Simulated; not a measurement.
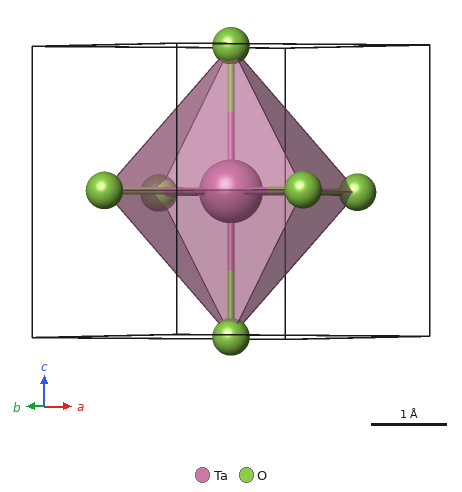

The structure as given in the input (polyhedral view of the cell of the calculation, seen at an oblique angle; polyhedra are completed across the faces of the cell).

## Single-point calculation, with input and output: TaO₃

The run: single-point calculation of TaO₃ (4 atoms in the cell). Method and program: DFT, PBE, plane waves, PAW, spin-polarised.

The structure derives from a Materials Project entry. Figures and captions count atoms from 1; the log counts them from 0 in places.

The input
```yaml
crystal:
  lattice:
    - [3.9162845975, 0.0, 0.0]
    - [0.0, 3.9162845975, 0.0]
    - [0.0, 0.0, 3.9162845975]
  atoms:
    - { symbol: Ta, position: [0.5, 0.5, 0.5] }
    - { symbol: O, position: [0.0, 0.5, 0.5], spin: 0.35 }
    - { symbol: O, position: [0.5, 0.5, 0.0], spin: 0.35 }
    - { symbol: O, position: [0.5, 0.0, 0.5], spin: 0.35 }
basis:
  ecutwfc: "450 eV"
kpoints:
  mp_grid: { grid: [10, 10, 10] }
hamiltonian:
  xc: pbe
scf:
  occupations: { method: gaussian, width: 0.1 }
  mixing: { preconditioner: ldos }
output:
  forces: true
  eigenvalues: true
  stress: true
magnetization:
  spin_polarized: true
```

Run on 1 thread of Intel Xeon (Granite Rapids), 192 GiB of memory available, shared host.

Launched with:
```bash
dft run input.yaml --threads 1 --pin off --max-ram 2560MiB --backend cpu --events-out ev --progress --plain --runs-dir out
```

The program's output
```
Engine: dft, x86_64-unknown-linux-gnu
Pseudopotentials: kind: paw
Pseudopotential: Ta, paw, valence charge 13, recommended cutoff 420 eV (normal), Ta.paw
Pseudopotential: O, paw, valence charge 6, recommended cutoff 420 eV (normal), O.paw
Functional definition: PBE
  parameter kappa = 0.804
  parameter beta = 0.06672455060314922
  exchange = pbe_x(kappa = kappa, mu = beta*pi^2/3)
  correlation = pbe_c(beta = beta)
Crystal: 4 atoms, lattice volume = 60.065 Å³
Basis set: ecut = 450 eV, 1309 PW (Γ), exchange–correlation on 60×60×60 points (8 copies of the dense FFT grid, shifted against one another)
Bands: 21, of which v1, the nominal top of the filled ones, is band 16 counted from 1 (15 counted from 0)
Symmetry: 48 space group operations
Space group: Pm-3m (ITA 221), of the structure as read, at distance tolerance 3.9e-5 Å
Magnetic group: BNS 221.92 (UNI 1594), of the structure as read, at distance tolerance 3.9e-5 Å
k-points: 56 of 1000
Non-local potential: Ta, projectors of the file, l = 0: 3, l = 1: 2, l = 2: 2, l = 3: 1
Non-local potential: O, projectors of the file, l = 0: 2, l = 1: 2, l = 2: 1
PAW form: soft (Blöchl's): semilocal exchange-correlation on the pseudo side does not see the compensation charge
PAW one-centre angular grid: Ta, 590 points (default); XC on 64 Gauss nodes
PAW one-centre angular grid: O, 110 points (default); XC on 64 Gauss nodes
Initial density: superposition of atomic densities (chi_scale 0.1, normalization cell, long waves kept (reshape's long-wave potential 0.00 eV rms))
Starting moments: Σ|m| = 1.05 μB on 3 of 4 sites
Initial wavefunctions: pseudopotential atomic-orbital guess
Functional: x = pbe(κ = 0.804, μ = 0.2195149727645171), c = pbe(β = 0.06672455060314922)
spin=Collinear: LDOS preconditioning applied to the charge; magnetization (m = ρ↑ − ρ↓) channel mixes plain (no charge-response kernel on spin).
SCF iter   1: F=—  HF=-11631.248709 eV  |F-HF|=—  |Δ(HF+E_count)|=         —  Δρ=3.60e-2 (↑3.17e-2 ↓3.60e-2)  dr2=2.53e0  dr2_m=6.97e-2  M=0.442 μB ∫|m|=0.571 μB  β_m=0.30  ethr=3.10e-3  ⟨swp⟩=5.7  Hψ=11329  notcnv=0
Mixer restart at iter 1: flushing history
SCF iter   2: F=—  HF=-11632.930701 eV  |F-HF|=—  |Δ(HF+E_count)|=    1.68e0  Δρ=2.28e-2 (↑1.81e-2 ↓2.28e-2)  dr2=4.15e-1  dr2_m=3.63e-2  M=0.447 μB ∫|m|=0.558 μB  β_m=0.40  ethr=3.10e-3  ⟨swp⟩=3.8  Hψ=5472  notcnv=0  defer=119
SCF iter   3: F=—  HF=-11635.591984 eV  |F-HF|=—  |Δ(HF+E_count)|=    2.66e0  Δρ=1.40e-2 (↑1.40e-2 ↓1.27e-2)  dr2=1.36e-1  dr2_m=8.33e-3  M=0.466 μB ∫|m|=0.567 μB  β_m=0.44  ethr=1.34e-3  ⟨swp⟩=2.0  Hψ=4131  notcnv=0  defer=119
SCF iter   4: F=—  HF=-11635.999378 eV  |F-HF|=—  |Δ(HF+E_count)|=   4.07e-1  Δρ=9.59e-3 (↑9.59e-3 ↓9.08e-3)  dr2=8.14e-2  dr2_m=2.16e-3  M=0.491 μB ∫|m|=0.591 μB  β_m=0.72  ethr=4.37e-4  ⟨swp⟩=1.7  Hψ=3096  notcnv=0  defer=116
SCF iter   5: F=—  HF=-11636.113632 eV  |F-HF|=—  |Δ(HF+E_count)|=   1.14e-1  Δρ=2.96e-3 (↑2.51e-3 ↓2.96e-3)  dr2=6.91e-3  dr2_m=2.50e-4  M=0.538 μB ∫|m|=0.643 μB  β_m=0.86  ethr=2.63e-4  ⟨swp⟩=2.3  Hψ=3912  notcnv=0  defer=116
SCF iter   6: F=—  HF=-11636.126265 eV  |F-HF|=—  |Δ(HF+E_count)|=   1.26e-2  Δρ=1.06e-3 (↑5.47e-4 ↓1.06e-3)  dr2=2.39e-4  dr2_m=2.61e-4  M=0.575 μB ∫|m|=0.686 μB  β_m=0.93  ethr=2.23e-5  ⟨swp⟩=2.6  Hψ=4426  notcnv=0  defer=116
SCF iter   7: F=—  HF=-11636.126711 eV  |F-HF|=—  |Δ(HF+E_count)|=   4.47e-4  Δρ=6.48e-4 (↑2.23e-4 ↓6.48e-4)  dr2=1.62e-4  dr2_m=7.14e-5  M=0.632 μB ∫|m|=0.756 μB  β_m=0.94  ethr=7.71e-7  ⟨swp⟩=2.0  Hψ=3701  notcnv=0  defer=115
SCF iter   8: F=—  HF=-11636.126818 eV  |F-HF|=—  |Δ(HF+E_count)|=   1.06e-4  Δρ=4.82e-4 (↑4.07e-4 ↓4.82e-4)  dr2=5.71e-6  dr2_m=1.08e-4  M=0.706 μB ∫|m|=0.844 μB  β_m=0.35  ethr=5.23e-7  ⟨swp⟩=2.0  Hψ=3887  notcnv=0  defer=115
SCF iter   9: F=—  HF=-11636.127336 eV  |F-HF|=—  |Δ(HF+E_count)|=   5.18e-4  Δρ=1.21e-3 (↑1.21e-3 ↓1.18e-3)  dr2=1.10e-5  dr2_m=7.79e-4  M=0.827 μB ∫|m|=0.986 μB  β_m=0.46  ethr=1.84e-8  ⟨swp⟩=3.4  Hψ=5589  notcnv=0  defer=115
SCF iter  10: F=-11636.129105 eV  HF=-11636.129140 eV  |F-HF|=3.45e-5  |Δ(HF+E_count)|=   1.80e-3  Δρ=5.68e-4 (↑5.68e-4 ↓5.23e-4)  dr2=6.05e-6  dr2_m=1.62e-4  M=0.928 μB ∫|m|=1.110 μB  β_m=0.84  ethr=1.84e-8  ⟨swp⟩=4.1  Hψ=6086  notcnv=0  defer=114
SCF iter  11: F=-11636.129108 eV  HF=-11636.129144 eV  |F-HF|=3.61e-5  |Δ(HF+E_count)|=   4.46e-6  Δρ=5.35e-4 (↑5.35e-4 ↓5.24e-4)  dr2=3.24e-7  dr2_m=1.54e-4  M=0.929 μB ∫|m|=1.111 μB  β_m=0.66  ethr=1.84e-8  ⟨swp⟩=2.0  Hψ=4044  notcnv=0  defer=114
SCF iter  12: F=-11636.129060 eV  HF=-11636.129228 eV  |F-HF|=1.68e-4  |Δ(HF+E_count)|=   8.35e-5  Δρ=1.18e-3 (↑1.18e-3 ↓1.11e-3)  dr2=3.02e-6  dr2_m=7.23e-4  M=0.962 μB ∫|m|=1.160 μB  β_m=0.42  ethr=1.04e-9  ⟨swp⟩=4.6  Hψ=7258  notcnv=0  defer=114
SCF iter  13: F=-11636.129129 eV  HF=-11636.129135 eV  |F-HF|=5.98e-6  |Δ(HF+E_count)|=   9.35e-5  Δρ=2.23e-4 (↑2.23e-4 ↓2.12e-4)  dr2=9.65e-8  dr2_m=2.61e-5  M=0.948 μB ∫|m|=1.138 μB  β_m=0.70  ethr=1.04e-9  ⟨swp⟩=4.0  Hψ=6407  notcnv=0  defer=114
SCF iter  14: F=-11636.129130 eV  HF=-11636.129133 eV  |F-HF|=3.37e-6  |Δ(HF+E_count)|=   1.34e-6  Δρ=1.66e-4 (↑1.66e-4 ↓1.57e-4)  dr2=4.12e-8  dr2_m=1.44e-5  M=0.940 μB ∫|m|=1.126 μB  β_m=0.85  ethr=3.11e-10  ⟨swp⟩=4.1  Hψ=6310  notcnv=0  defer=114
SCF iter  15: F=-11636.129131 eV  HF=-11636.129132 eV  |F-HF|=7.16e-7  |Δ(HF+E_count)|=   1.17e-6  Δρ=7.47e-5 (↑7.40e-5 ↓7.47e-5)  dr2=1.30e-8  dr2_m=3.04e-6  M=0.942 μB ∫|m|=1.129 μB  β_m=0.93  ethr=1.33e-10  ⟨swp⟩=3.0  Hψ=5270  notcnv=0  defer=114
SCF iter  16: F=-11636.129131 eV  HF=-11636.129132 eV  |F-HF|=5.72e-7  |Δ(HF+E_count)|=   5.25e-8  Δρ=6.86e-5 (↑6.86e-5 ↓6.52e-5)  dr2=7.08e-9  dr2_m=2.46e-6  M=0.945 μB ∫|m|=1.133 μB  β_m=0.76  ethr=4.19e-11  ⟨swp⟩=4.0  Hψ=6294  notcnv=0  defer=114
SCF iter  17: F=-11636.129132 eV  HF=-11636.129132 eV  |F-HF|=1.57e-7  |Δ(HF+E_count)|=   1.94e-7  Δρ=3.58e-5 (↑3.58e-5 ↓3.40e-5)  dr2=1.52e-9  dr2_m=6.70e-7  M=0.944 μB ∫|m|=1.132 μB  β_m=0.88  ethr=2.29e-11  ⟨swp⟩=3.0  Hψ=5251  notcnv=0  defer=114
SCF iter  18: F=-11636.129132 eV  HF=-11636.129132 eV  |F-HF|=1.16e-8  |Δ(HF+E_count)|=   6.83e-8  Δρ=9.52e-6 (↑9.18e-6 ↓9.52e-6)  dr2=4.62e-10  dr2_m=4.80e-8  M=0.944 μB ∫|m|=1.131 μB  β_m=0.63  ethr=4.90e-12  ⟨swp⟩=3.4  Hψ=5550  notcnv=0  defer=114
SCF iter  19: F=-11636.129132 eV  HF=-11636.129132 eV  |F-HF|=6.91e-11  |Δ(HF+E_count)|=   5.25e-9  Δρ=7.84e-7 (↑6.61e-7 ↓7.84e-7)  dr2=9.90e-12  dr2_m=2.87e-10  M=0.943 μB ∫|m|=1.131 μB  β_m=0.74  ethr=1.49e-12  ⟨swp⟩=3.0  Hψ=5157  notcnv=0  defer=114
SCF iter  20: F=-11636.129132 eV  HF=-11636.129132 eV  |F-HF|=3.64e-12  |Δ(HF+E_count)|=  2.55e-11  Δρ=4.48e-8 (↑1.73e-8 ↓4.48e-8)  dr2=1.45e-12  dr2_m=1.86e-13  M=0.943 μB ∫|m|=1.131 μB  ethr=1.00e-12  ⟨swp⟩=6.2  Hψ=8158  notcnv=0
SCF 1 converged in 20 iterations: F = -11636.129132 eV  dr2 = 1.45e-12
  greatest PAW one-centre occupation: 0.999 electrons in one spin orbital (limit 2), on the Ta atom at site 0 (counted from 0), in its partial waves of l = 0
```

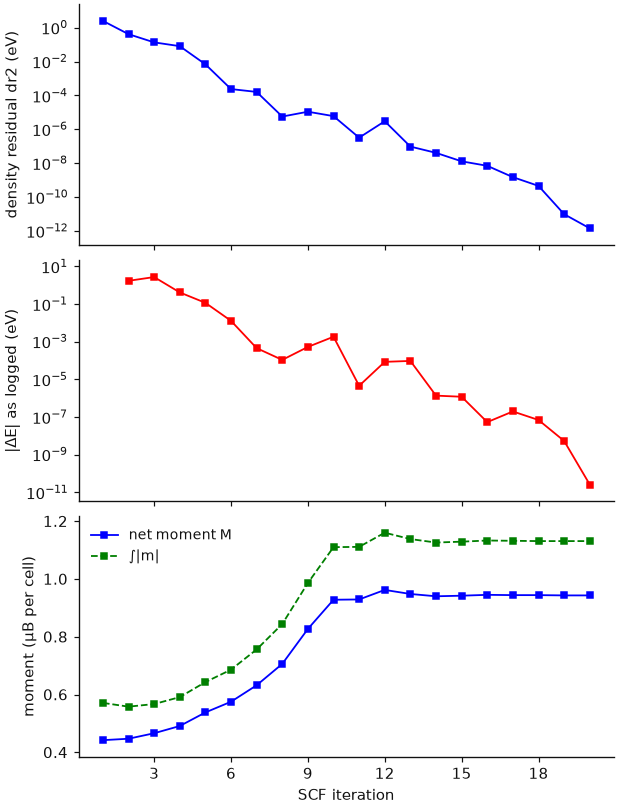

Convergence of the self-consistent field: density residual dr2, size of the energy change and magnetic moment against the SCF iteration. The residual comes down, with one marked jump up, by a factor of about 9, at step 12. The net moment goes from 0.4 to 0.9 μB per cell.

```
at 1 of the mixer's solves, the last at iteration 9, it left a direction of its history that read negative out of its fit and stepped the other way along it
SCF converged after 20 iterations
Magnetization: 0.9433 μB (15.9717 up, 15.0283 down)
Absolute magnetization: 1.1312 μB (∫|ρ↑−ρ↓|, with the PAW one-centre terms)
Spin contamination: 0.0065 ħ² per cell (⟨S²⟩ above its minimum at these occupations)
Per-site moments (μB) at R_I (Å): [(-0.03918990156359447, 0.807733698234375), (0.3056170656419693, 0.807733698234375), (0.305617065641969, 0.807733698234375), (0.3056170656419692, 0.807733698234375)]
Free energy (F): -11636.129132 eV
Harris-Foulkes:  -11636.129132 eV  (|F-HF|=3.64e-12)
Internal energy: -11636.114974 eV  (E = F + TS)
E sigma→0 (E₀):  -11636.122053 eV
Entropy (-TS):   -0.014158 eV (-3.540 meV/atom)
Fermi energy:    4.351981 eV
--- Per-component energies (eV) ---
  E_band       = -337.379648
  E_kinetic    = 884.129692
  E_local      = -2548.211817  (includes V_loc(G=0)·N_el)
  E_nonlocal   = 159.636371
  E_hartree    = 934.470857
  E_xc         = -436.407983
  E_vxc        = -481.708178  (∫ρ·V_xc dr)
  E_paw        = -8870.997860  (= ΣΔE_a)
  E_vpaw       = -220.173452  (= ΣTr[D̂ρ^β])
  E_aug_tail   = 0.006053  (compensation charges beyond the density's cutoff)
  E_ewald      = -1758.740287
  E_smearing   = -0.014158  (= −TS)
  E_closure    = 0.000000  (closes the sum)
  Σ components = -11636.129132   (vs F -11636.129132, Δ=0.00e0)
--- Forces (eV/Å), atoms counted from 1 ---
  atom   1  Ta     0.00000000     0.00000000    -0.00000000
  atom   2  O      0.00000000     0.00000000     0.00000000
  atom   3  O     -0.00000000    -0.00000000    -0.00000000
  atom   4  O     -0.00000000    -0.00000000    -0.00000000
  max |Σ_I F_I| component: 2.35e-29 eV/Å
--- Stress (GPa, compression-positive) ---
        6.010057       0.000000       0.000000
        0.000000       6.010057       0.000000
        0.000000       0.000000       6.010057
  P = ⅓ Tr σ = 6.0101 GPa (60.101 kbar)
--- Band table (eV; the first three rows and the last of 112) ---
  k-point 0 ↑: bands = ["-62.4724", "-29.0404", "-29.0404", "-29.0404", "-13.3154", "-12.6440", "-12.6440", "2.0198", "2.0198", "2.0198", "3.3716", "3.3716", "3.3716", "3.7275", "3.7275", "3.7275", "7.5384", "7.5384", "7.5384", "11.2885", "12.1806"]
  k-point 1 ↑: bands = ["-62.4724", "-29.0519", "-29.0400", "-29.0400", "-13.2702", "-12.6424", "-12.5781", "1.8257", "2.0134", "2.0134", "3.2539", "3.2539", "3.3484", "3.3968", "3.6859", "3.6859", "7.5449", "7.8184", "7.8184", "11.4452", "12.1834"]
  k-point 2 ↑: bands = ["-62.4723", "-29.0819", "-29.0388", "-29.0388", "-13.1822", "-12.6383", "-12.3616", "1.1422", "1.9899", "1.9899", "2.8612", "2.9501", "2.9501", "3.2884", "3.6509", "3.6509", "7.5619", "8.4949", "8.4949", "11.8540", "12.1908"]
  k-point 55 ↓: bands = ["-62.5115", "-29.1978", "-29.1978", "-29.1978", "-10.9622", "-10.9622", "-10.9622", "-0.9068", "-0.9068", "-0.7252", "0.5223", "0.5223", "0.5223", "5.0653", "5.0653", "5.0653", "11.8484", "11.8484", "11.8484", "14.0098", "18.3419"]
```

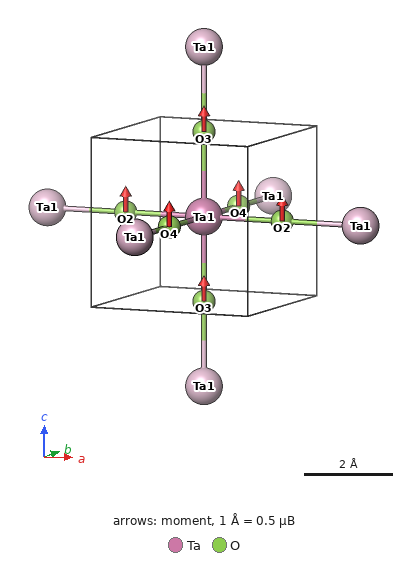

Magnetic moments of the sites as red arrows (ball-and-stick view of the cell of the calculation, seen slightly off an axis; neighbours outside the cell are drawn fainter; atoms are numbered from 1 in the order of the input); small moments hardly show. The run is collinear, so the axis drawn is arbitrary. Site moments: all 3 O atoms (0.31 μB). They are counted near the atoms and needn't add up to the moment of the cell.

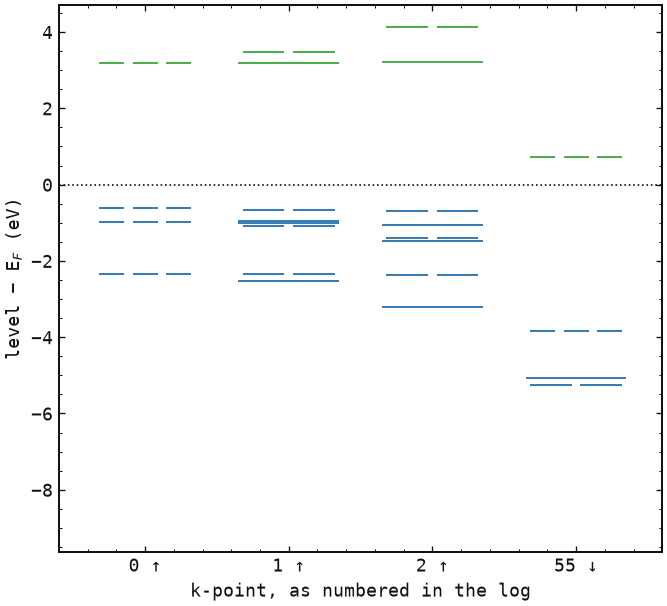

Kohn–Sham levels near the Fermi level (dotted) at the few k-points that the log prints; levels within 0.02 eV of each other stand side by side. The system is metallic on the full mesh.

Results in brief

```json
{"quantity": "outcome", "value": "converged"}
{"quantity": "space group (tolerance 0.01 Å)", "value": "Pm-3m (221)"}
{"quantity": "electrons treated", "value": "31"}
{"quantity": "free energy", "value": "−11636.1291 eV"}
{"quantity": "Fermi energy", "value": "4.352 eV"}
{"quantity": "gap on the k-point mesh", "value": "none (metallic)"}
{"quantity": "net moment of the cell", "value": "0.94 μB"}
{"quantity": "integrated absolute moment", "value": "1.13 μB"}
{"quantity": "pressure", "value": "6.01 GPa"}
{"quantity": "largest force (length of the vector)", "value": "under 0.001 eV/Å"}
{"quantity": "wall time", "value": "9 s"}
{"quantity": "peak memory", "value": "0.47 GiB"}
```

Settings chosen away from the usual ones: scf.mixing.preconditioner set to ldos; basis.ecutwfc set to 450 eV (from 420). Spin–orbit coupling is left out, which matters for Ta. The cell is under a pressure of 6.0 GPa at this level, so it is not at its equilibrium volume.
